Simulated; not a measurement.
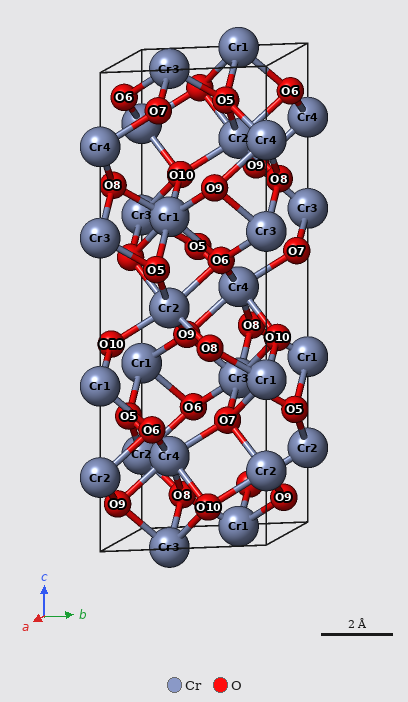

The structure (ball-and-stick view of the cell 3 times as large as that of the calculation, set on its symmetry axes, seen slightly off an axis; atoms are numbered from 1 in the order of the input). Near neighbours in the crystal (not all of them lie inside the picture): Cr has 6 O at 1.97 to 2.02 Å; O has 4 Cr at 1.97 to 2.02 Å.

Single-point calculation, with input and output: Cr₂O₃

- system: Cr₂O₃ (R-3c, 10 atoms in the cell)
- method: DFT PBE, scalar-relativistic, plane waves, PAW, spin-polarised

The structure derives from an entry of the Crystallography Open Database. Figures and captions count atoms from 1; the log counts them from 0 in places.

The input
```yaml
crystal:
  lattice:
    - [2.4691018084, 1.4255365938, 4.6021776511]
    - [-2.4691018084, 1.4255365938, 4.6021776511]
    - [0.0, -2.8510731875, 4.6021776511]
  atoms:
    - { symbol: Cr, position: [0.3452497256, 0.3452497256, 0.3452497256], spin: 2.45 }
    - { symbol: Cr, position: [0.1547502686, 0.1547502686, 0.1547502686], spin: -2.45 }
    - { symbol: Cr, position: [0.6547502686, 0.6547502686, 0.6547502686], spin: -2.45 }
    - { symbol: Cr, position: [0.8452497256, 0.8452497256, 0.8452497256], spin: 2.45 }
    - { symbol: O, position: [0.5614608594, 0.9385391121, 0.2500000344] }
    - { symbol: O, position: [0.2500000344, 0.5614608594, 0.9385391121] }
    - { symbol: O, position: [0.9385391121, 0.2500000344, 0.5614608594] }
    - { symbol: O, position: [0.4385391121, 0.0614608594, 0.7500000344] }
    - { symbol: O, position: [0.7500000344, 0.4385391121, 0.0614608594] }
    - { symbol: O, position: [0.0614608594, 0.7500000344, 0.4385391121] }
basis:
  ecutwfc: 420
  ecutrho_ratio: 4
kpoints:
  mp_grid: { grid: [6, 6, 6] }
  band_path: { path: [VBM, CBM], npoints: 2 }
hamiltonian:
  xc: pbe
scf:
  occupations: { method: gaussian, width: 0.05 }
  lower_state_search: "off"
output:
  forces: true
  stress: true
  eigenvalues: true
  populations: true
magnetization:
  spin_polarized: true
checkpoint:
  read: start.run
  write: ck
  compress: false
  write_wavefunctions: false
  write_every: 100000
```

Launch command:
```bash
dft run input.yaml --threads 4 --pin off --max-ram 10240MiB --backend cpu --events-out ev --progress --plain --runs-dir out
```

The program's output
```
Engine: dft, x86_64-unknown-linux-gnu
Pseudopotentials: kind: paw
Pseudopotential: Cr, paw, valence charge 14, recommended cutoff 420 eV (normal), Cr.paw
Pseudopotential: O, paw, valence charge 6, recommended cutoff 420 eV (normal), O.paw
Functional definition: PBE
  parameter kappa = 0.804
  parameter beta = 0.06672455060314922
  exchange = pbe_x(kappa = kappa, mu = beta*pi^2/3)
  correlation = pbe_c(beta = beta)
Crystal: 10 atoms, lattice volume = 97.192 Å³
Basis set: ecut = 420 eV, 1869 PW (Γ), exchange–correlation on 80×80×80 points (8 copies of the dense FFT grid, shifted against one another)
Bands: 62, of which v1, the nominal top of the filled ones, is band 46 counted from 1 (45 counted from 0)
Symmetry: 6 space group operations
Space group: R3c (ITA 161), of the structure as read, at distance tolerance 4.6e-5 Å
Magnetic group: BNS 167.105 (UNI 1335), of the structure as read, at distance tolerance 4.6e-5 Å
k-points: 32 of 216 (time reversal used)
Non-local potential: Cr, projectors of the file, l = 0: 3, l = 1: 2, l = 2: 3, l = 3: 1
Non-local potential: O, projectors of the file, l = 0: 2, l = 1: 2, l = 2: 1
PAW form: soft (Blöchl's): semilocal exchange-correlation on the pseudo side does not see the compensation charge
PAW one-centre angular grid: Cr, 590 points (default); XC on 64 Gauss nodes
PAW one-centre angular grid: O, 110 points (default); XC on 64 Gauss nodes
Initial density: read from a saved state, or passed on in memory by an earlier SCF of this step, an earlier step, the calling program or the single point that the run made first
Starting moments: Σ|m| = 9.8 μB on 4 of 10 sites; this step starts from the density that it was given
Initial wavefunctions: pseudopotential atomic-orbital guess
Functional: x = pbe(κ = 0.804, μ = 0.2195149727645171), c = pbe(β = 0.06672455060314922)
iter 1 solved again at ethr=7.27e-8 eV; its pass at ethr=3.10e-3 eV (dr2=6.68e-5 eV) is discarded
SCF iter   1: F=—  HF=-16920.563331 eV  |F-HF|=—  |Δ(HF+E_count)|=         —  Δρ=3.87e-7 (↑3.87e-7 ↓3.67e-7)  dr2=3.73e-10  dr2_m=1.24e-11  M=0.000 μB ∫|m|=11.319 μB  β_m=0.30  ethr=7.27e-8  ⟨swp⟩=3.9  Hψ=24518  notcnv=0
eigensolver tolerance schedule: the retry pair's looser diagonalisation over-reported the residual by 179072.07 of it (diagonalisation noise at an unbounded share of the residual, at the tolerance the schedule requests for it); recorded, not acted on — ethr = c·dr2/N_el stays at c = 1.0e-1
preconditioner: auto → Resta (q_TF=auto, 2.703 Å⁻¹)  ε∞=9.0  [insulator: Δε(μ)=1.612 eV  Ē_g=10.313 eV  σ=0.050 eV  W_gap=1.00  n_scr=26 (ndim 8)  ℏωp=29.2 eV  f_vac=0.027  D(μ)=0.00/eV (n_scr^D=0)  ε∞_Penn≈9.0]
spin=Collinear: Resta preconditioning applied to the charge; magnetization (m = ρ↑ − ρ↓) channel mixes plain (no charge-response kernel on spin).
SCF iter   2: F=-16920.563331 eV  HF=-16920.563331 eV  |F-HF|=6.55e-11  |Δ(HF+E_count)|=   1.69e-7  Δρ=1.92e-7 (↑1.92e-7 ↓1.88e-7)  dr2=8.93e-11  dr2_m=5.15e-12  M=0.000 μB ∫|m|=11.319 μB  ethr=1.00e-12  ⟨swp⟩=7.9  Hψ=12648  notcnv=0
SCF 1 converged in 2 iterations: F = -16920.563331 eV  dr2 = 8.93e-11
  greatest PAW one-centre occupation: 1.000 electrons in one spin orbital (limit 2), on the Cr atom at site 2 (counted from 0), in its partial waves of l = 0
NSCF: frozen V_eff on 32 k-points
NSCF: frozen V_eff on 32 k-points
NSCF: frozen V_eff on 32 k-points
NSCF: frozen V_eff on 32 k-points
NSCF: frozen V_eff on 32 k-points
NSCF: frozen V_eff on 23 k-points
NSCF: frozen V_eff on 15 k-points
NSCF: frozen V_eff on 29 k-points
NSCF: frozen V_eff on 16 k-points
NSCF: frozen V_eff on 21 k-points
NSCF: frozen V_eff on 21 k-points
NSCF: frozen V_eff on 4 k-points
NSCF: frozen V_eff on 4 k-points
NSCF: frozen V_eff on 3 k-points
SCF converged after 2 iterations
Magnetization: 0.0000 μB (46.0000 up, 46.0000 down)
Absolute magnetization: 11.3439 μB (∫|ρ↑−ρ↓|, with the PAW one-centre terms)
Spin contamination: 5.4117 ħ² per cell (⟨S²⟩ above its minimum at these occupations)
Per-site moments (μB) at R_I (Å): [(2.224832844070068, 0.8116125087699281), (-2.224832576027088, 0.811612398081542), (-2.224832576027089, 0.8116123980815418), (2.2248328440700704, 0.8116125087699282), (-3.7004989042212435e-8, 0.8116123980815418), (-3.700498927824256e-8, 0.8116123980815423), (-3.7004988709330764e-8, 0.811612398081542), (-3.7004988842105984e-8, 0.811612398081542), (-3.70049891142965e-8, 0.811612398081542), (-3.7004989057031806e-8, 0.8116123980815423)]
Free energy (F): -16920.563331 eV
Harris-Foulkes:  -16920.563331 eV  (|F-HF|=6.55e-11)
Internal energy: -16920.563331 eV  (E = F + TS)
E sigma→0 (E₀):  -16920.563331 eV
Fermi energy:    13.001823 eV
--- Per-component energies (eV) ---
  E_band       = -876.235465
  E_kinetic    = 2413.022730
  E_local      = -7923.886980  (includes V_loc(G=0)·N_el)
  E_nonlocal   = 610.023877
  E_hartree    = 3233.134790
  E_xc         = -996.910301
  E_vxc        = -1271.587484  (∫ρ·V_xc dr)
  E_paw        = -5730.964215  (= ΣΔE_a)
  E_vpaw       = -1170.092524  (= ΣTr[D̂ρ^β])
  E_aug_tail   = 0.016196  (compensation charges beyond the density's cutoff)
  E_ewald      = -8524.999428
  E_smearing   = -0.000000  (= −TS)
  E_closure    = -0.000000  (closes the sum)
  Σ components = -16920.563331   (vs F -16920.563331, Δ=0.00e0)
--- Forces (eV/Å), atoms counted from 1 ---
  atom   1  Cr     0.00000000    -0.00000000    -0.00038675
  atom   2  Cr     0.00000000     0.00000000     0.00038925
  atom   3  Cr    -0.00000000     0.00000000     0.00038925
  atom   4  Cr     0.00000000    -0.00000000    -0.00038675
  atom   5  O     -0.00066950     0.00000173    -0.00000084
  atom   6  O      0.00033326    -0.00058067    -0.00000084
  atom   7  O      0.00033625     0.00057894    -0.00000084
  atom   8  O      0.00066950     0.00000173    -0.00000084
  atom   9  O     -0.00033625     0.00057894    -0.00000084
  atom  10  O     -0.00033326    -0.00058067    -0.00000084
  max |Σ_I F_I| component: 2.39e-8 eV/Å
--- Stress (GPa, compression-positive) ---
       -0.032627      -0.000000       0.000000
       -0.000000      -0.032627       0.000000
       -0.000000       0.000000      -0.011387
  P = ⅓ Tr σ = -0.0255 GPa (-0.255 kbar)
--- Band table (eV; the first three rows and the last of 64) ---
  k-point 0 ↑: bands = ["-60.6098", "-60.6078", "-57.8300", "-57.8280", "-31.9918", "-31.9918", "-31.9764", "-31.9764", "-31.9515", "-31.9294", "-29.2711", "-29.2537", "-29.2537", "-29.2484", "-29.2345", "-29.2345", "-7.7120", "-6.2319", "-6.2319", "-6.0980", "-5.9971", "-5.9971", "5.0055", "5.9019", "5.9019", "6.1095", "6.1838", "6.1838", "6.9838", "6.9838", "7.1753", "7.3021", "7.3021", "7.8621", "8.5867", "9.0205", "9.0205", "9.7729", "9.8699", "9.8699", "11.2312", "11.2312", "11.2626", "11.9234", "11.9234", "12.1524", "13.9932", "13.9932", "14.2354", "14.2354", "14.6311", "14.6377", "14.6377", "15.2228", "15.3520", "15.3520", "16.2023", "16.2023", "17.0179", "17.0179", "17.5908", "21.1714"]
  k-point 1 ↑: bands = ["-60.6096", "-60.6079", "-57.8298", "-57.8282", "-31.9908", "-31.9908", "-31.9775", "-31.9772", "-31.9500", "-31.9307", "-29.2697", "-29.2525", "-29.2523", "-29.2501", "-29.2363", "-29.2357", "-7.5954", "-6.2485", "-6.2275", "-6.1333", "-6.0681", "-6.0285", "5.1361", "5.8142", "5.9517", "5.9801", "6.1178", "6.3963", "6.9060", "7.0621", "7.1407", "7.3155", "7.4515", "8.2294", "8.4452", "8.9959", "8.9975", "9.3381", "9.6831", "9.6838", "11.2408", "11.2549", "11.4074", "11.9372", "12.0456", "12.1059", "13.9587", "14.0632", "14.2176", "14.2882", "14.5192", "14.8015", "14.8421", "15.1595", "15.3453", "15.3791", "16.0545", "16.0867", "16.8883", "16.9102", "18.1029", "21.6895"]
  k-point 2 ↑: bands = ["-60.6092", "-60.6083", "-57.8295", "-57.8286", "-31.9882", "-31.9879", "-31.9806", "-31.9797", "-31.9457", "-31.9346", "-29.2658", "-29.2545", "-29.2494", "-29.2487", "-29.2405", "-29.2390", "-7.2766", "-6.4344", "-6.2145", "-6.2116", "-6.1323", "-6.1002", "5.3460", "5.7533", "5.8994", "6.1501", "6.1633", "6.5280", "6.8961", "7.1583", "7.1752", "7.4698", "7.6680", "8.0550", "8.4526", "8.5495", "8.8305", "8.9849", "9.4057", "9.5770", "11.2605", "11.3295", "11.6951", "11.8886", "12.0608", "12.1271", "14.0285", "14.2178", "14.3228", "14.4458", "14.5286", "14.9320", "14.9613", "15.0941", "15.2999", "15.4219", "15.8050", "15.9319", "16.5206", "16.6395", "19.3535", "22.0723"]
  k-point 31 ↓: bands = ["-60.6088", "-60.6088", "-57.8290", "-57.8290", "-31.9842", "-31.9842", "-31.9842", "-31.9842", "-31.9397", "-31.9397", "-29.2611", "-29.2611", "-29.2440", "-29.2440", "-29.2440", "-29.2440", "-6.9708", "-6.9708", "-6.1160", "-6.1160", "-6.1160", "-6.1160", "6.1706", "6.1706", "6.1949", "6.1949", "6.1949", "6.1949", "7.0709", "7.0709", "7.0810", "7.0810", "7.0810", "7.0810", "8.7515", "8.7515", "9.0991", "9.0991", "9.0991", "9.0991", "11.8002", "11.8002", "11.8002", "11.8002", "11.9435", "11.9435", "14.0753", "14.0753", "14.0753", "14.0753", "14.7255", "14.7255", "15.3727", "15.3727", "15.3727", "15.3727", "16.1507", "16.1507", "16.1507", "16.1507", "19.9889", "19.9889"]
--- Löwdin populations: 10 sites ---
  site symbol       q [e]    m [muB]
     0     Cr     12.8209     2.6395
     1     Cr     12.8209    -2.6395
     2     Cr     12.8209    -2.6395
     3     Cr     12.8209     2.6395
     4      O      6.7158    -0.0000
     5      O      6.7158    -0.0000
     6      O      6.7158    -0.0000
     7      O      6.7158    -0.0000
     8      O      6.7158    -0.0000
     9      O      6.7158    -0.0000
  spilling = 0.004580 (of n_electrons = 92.000000)
```

File populations.tsv
```
# site	symbol	l	j	q_up	q_dn
# orbitals = lowdin
# n_electrons = 92.000000
# spilling = 0.004580
0	Cr	0_3S	-	0.995021	0.995520
0	Cr	0_4S	-	0.194789	0.190310
0	Cr	1_3P	-	2.994860	2.995310
0	Cr	2_3D	-	3.545534	0.909589
1	Cr	0_3S	-	0.995520	0.995021
1	Cr	0_4S	-	0.190310	0.194789
1	Cr	1_3P	-	2.995310	2.994860
1	Cr	2_3D	-	0.909589	3.545534
2	Cr	0_3S	-	0.995520	0.995021
2	Cr	0_4S	-	0.190310	0.194789
2	Cr	1_3P	-	2.995310	2.994860
2	Cr	2_3D	-	0.909589	3.545534
3	Cr	0_3S	-	0.995021	0.995520
3	Cr	0_4S	-	0.194789	0.190310
3	Cr	1_3P	-	2.994860	2.995310
3	Cr	2_3D	-	3.545534	0.909589
4	O	0_2S	-	0.872233	0.872233
4	O	1_2P	-	2.485679	2.485679
5	O	0_2S	-	0.872233	0.872233
5	O	1_2P	-	2.485679	2.485679
6	O	0_2S	-	0.872233	0.872233
6	O	1_2P	-	2.485679	2.485679
7	O	0_2S	-	0.872233	0.872233
7	O	1_2P	-	2.485679	2.485679
8	O	0_2S	-	0.872233	0.872233
8	O	1_2P	-	2.485679	2.485679
9	O	0_2S	-	0.872233	0.872233
9	O	1_2P	-	2.485679	2.485679
```

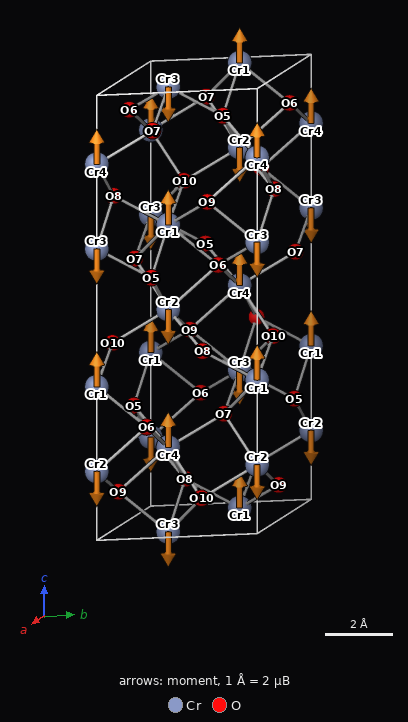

Magnetic moments of the sites as orange arrows (ball-and-stick view of the cell 3 times as large as that of the calculation, set on its symmetry axes, seen slightly off an axis; atoms are numbered from 1 in the order of the input); small moments hardly show. The run is collinear, so the axis drawn is arbitrary. Site moments: Cr1, Cr4 (2.22 μB); Cr2, Cr3 (−2.22 μB). They are counted near the atoms and needn't add up to the moment of the cell.

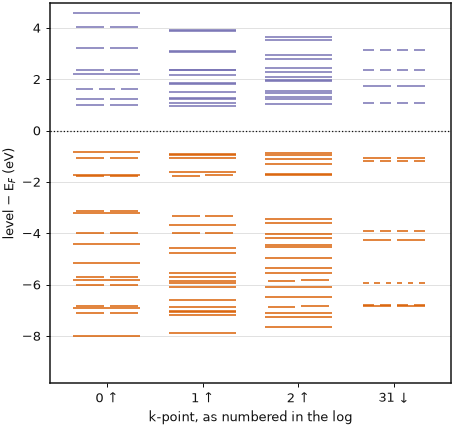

Kohn–Sham levels near the Fermi level (dotted) at the few k-points that the log prints; levels within 0.02 eV of each other stand side by side. Among these points the highest filled and lowest empty levels are 1.81 eV apart; the gap on the full mesh, 1.61 eV, has an edge at a point that isn't printed.

Results in brief

```tsv
quantity	value
outcome	converged
space group (tolerance 0.01 Å)	R-3c (167)
electrons treated	92
free energy	−16920.5633 eV
Fermi energy	13.002 eV
gap on the k-point mesh	1.61 eV
gap on the band path	1.60 eV
net moment of the cell	0.00 μB
integrated absolute moment	11.34 μB
pressure	−0.03 GPa
largest force (length of the vector)	0.001 eV/Å
hardware	4 threads of Intel Xeon @ 2.70GHz, 189 GiB of memory available, shared host
wall time	62 s (CPU time 3.9 min)
peak memory	0.75 GiB
```

Remarks

Warnings of the run: the state was not tested for a lower one. Semilocal DFT without U tends to delocalise the d electrons of such compounds and to underestimate the gap.
